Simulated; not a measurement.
# Ca3PbN (Pm-3m): convergence test of the k-point mesh in Python

How fine a k-point mesh does Ca3PbN (Pm-3m) need? The task is a convergence test of the k-point mesh, for Ca3PbN (Pm-3m).

Program: an electronic-structure code through its Python package. Level of theory: DFT revPBE, plane waves, PAW. These are calculated values, not measurements.

## Step 1: The system

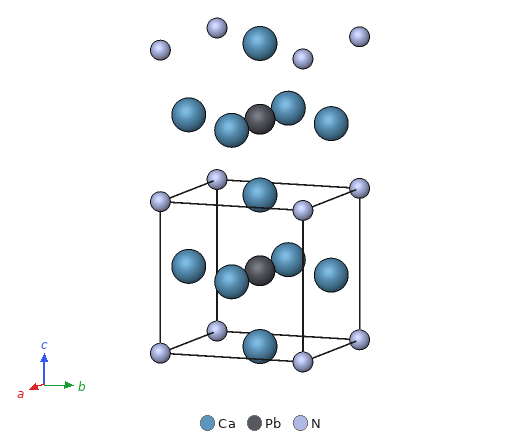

The structure that the script starts from, seen slightly off an axis (calcium blue, lead dark grey, nitrogen light blue). 1×1×2 cells are drawn. Atoms on cell faces are repeated.

No structure file is read: the coordinates are typed or built in the script.

## Step 2: Script

Contents of ca3pbn.py:

```python
"""Convergence of Ca3PbN with the k-point mesh."""

import dft as az
import matplotlib.pyplot as plt

lattice = az.Lattice.of(
    (5.95399, 0.0, 0.0),
    (0.0, 5.95399, 0.0),
    (0.0, 0.0, 5.95399),
)
sites = [
    ("Ca", (0.5, 0.5, 0.0)),
    ("Ca", (0.5, 0.0, 0.5)),
    ("Ca", (0.0, 0.5, 0.5)),
    ("Pb", (0.5, 0.5, 0.5)),
    ("N", (0.0, 0.0, 0.0)),
]
ca3pbn = az.Crystal(lattice=lattice)
for symbol, position in sites:
    ca3pbn = ca3pbn.atom(symbol, position)

calculation = ca3pbn.calculation()
calculation = calculation.functional("revpbe").basis(630)
calculation = calculation.scf(max_iterations=60, extra_bands=6, lower_state_search="standard").pseudopotentials("paw")
calculation = calculation.occupations("methfessel_paxton", width=0.01)
calculation = calculation.accuracy("low")

rows = []
for value in [1.0, 0.6, 0.4, 0.3]:
    report = calculation.kpoints(spacing=value).run(threads=1, backend="cpu").report
    rows.append((value, report["free_energy_ev"] / len(report["lattice"]["sites"]), report["n_iterations"], report["n_kpoints"]))

print("spacing (1/A)   F/atom (eV)    iterations      k-points")
for row in rows:
    print(f"{str(row[0]):>12s}  {row[1]:12.5f}  {row[2]:12d}  {row[3]:12d}")

# the last row is the reference
for row in rows[:-1]:
    shift = 1000 * (row[1] - rows[-1][1])
    print(f"{row[0]}: {shift:+.2f} meV/atom" + ("  (within 2 meV)" if abs(shift) < 2 else ""))
plt.figure(figsize=(4.5, 3))
plt.plot([str(row[0]) for row in rows], [1000 * (row[1] - rows[-1][1]) for row in rows], "o-")
plt.xlabel("spacing (1/A)")
plt.ylabel("F - F(last) (meV/atom)")
plt.tight_layout()
plt.savefig("kconv.png", dpi=100)
```

## Step 3: The calls as engine input

The package turns the script's settings into the engine's input (first run):

```yaml
crystal:
  lattice:
    - [5.95399, 0.0, 0.0]
    - [0.0, 5.95399, 0.0]
    - [0.0, 0.0, 5.95399]
  atoms:
    - { symbol: Ca, position: [0.5, 0.5, 0.0] }
    - { symbol: Ca, position: [0.5, 0.0, 0.5] }
    - { symbol: Ca, position: [0.0, 0.5, 0.5] }
    - { symbol: Pb, position: [0.5, 0.5, 0.5] }
    - { symbol: "N", position: [0.0, 0.0, 0.0] }
accuracy: low
basis:
  ecutwfc: 630.0
kpoints:
  mp_grid:
    kspacing: 1.0
hamiltonian:
  xc: revpbe
  pseudopotentials:
    kind: paw
scf:
  max_iter: 60
  n_extra_bands: 6
  lower_state_search: standard
  occupations:
    method: methfessel_paxton
    width: 0.01
```

## Step 4: The run

The run is started by

```sh
$ python ca3pbn.py
```

The program printed:

```text
spacing (1/A)   F/atom (eV)    iterations      k-points
         1.0   -3551.55733            10             4
         0.6   -3551.55733            10             4
         0.4   -3551.58764             9             4
         0.3   -3551.59959             8            10
1.0: +42.26 meV/atom
0.6: +42.26 meV/atom
0.4: +11.95 meV/atom
```

It took 16 s on 1 thread of Arm Neoverse V1, shared host; peak memory 0.61 GiB.

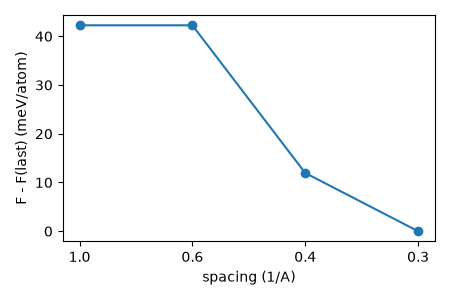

The script's own figure, kconv.png.

## Step 5: Inputs of later runs

The engine's inputs for the other runs:

Run 2, against run 1:

```diff
@@ -17 +17 @@
-    kspacing: 1.0
+    kspacing: 0.6
```

Run 3, against run 1:

```diff
@@ -17 +17 @@
-    kspacing: 1.0
+    kspacing: 0.4
```

Run 4, against run 1:

```diff
@@ -17 +17 @@
-    kspacing: 1.0
+    kspacing: 0.3
```

## Step 6: The engine's runs

From the records of these 4 runs:

```
run  k spacing  energy from run 4 (meV/atom)  SCF cycles  CPU time (s)
  1          1                         42.26          10           3.1
  2        0.6                         42.26          10           2.8
  3        0.4                         11.95           9           2.9
  4        0.3                          0.00           8           5.7
```

Energies are free energies F = E - TS of the smeared occupations. 

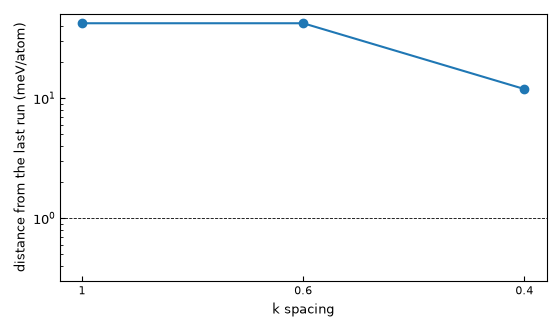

How far each run lies from the last one; the dashed line marks 1 meV/atom.

## Step 7: Summary of results

```
                              quantity            value
                         runs compared                4
       last run but one, from the last  +11.95 meV/atom
within 5 meV/atom of the last run from   no earlier run
```

In words: The last two runs still differ by 11.9 meV/atom, so the sweep hasn't reached convergence. What to keep in mind:
- The cell holds an odd number of electrons and is run without spin, so a magnetic state may lie lower.
- Spin-orbit coupling, which matters for elements this heavy, is left out.
- This cell is a computed structure, which may not be the phase found in nature.
- Shifts are counted from the finest mesh, which is itself no proven limit.
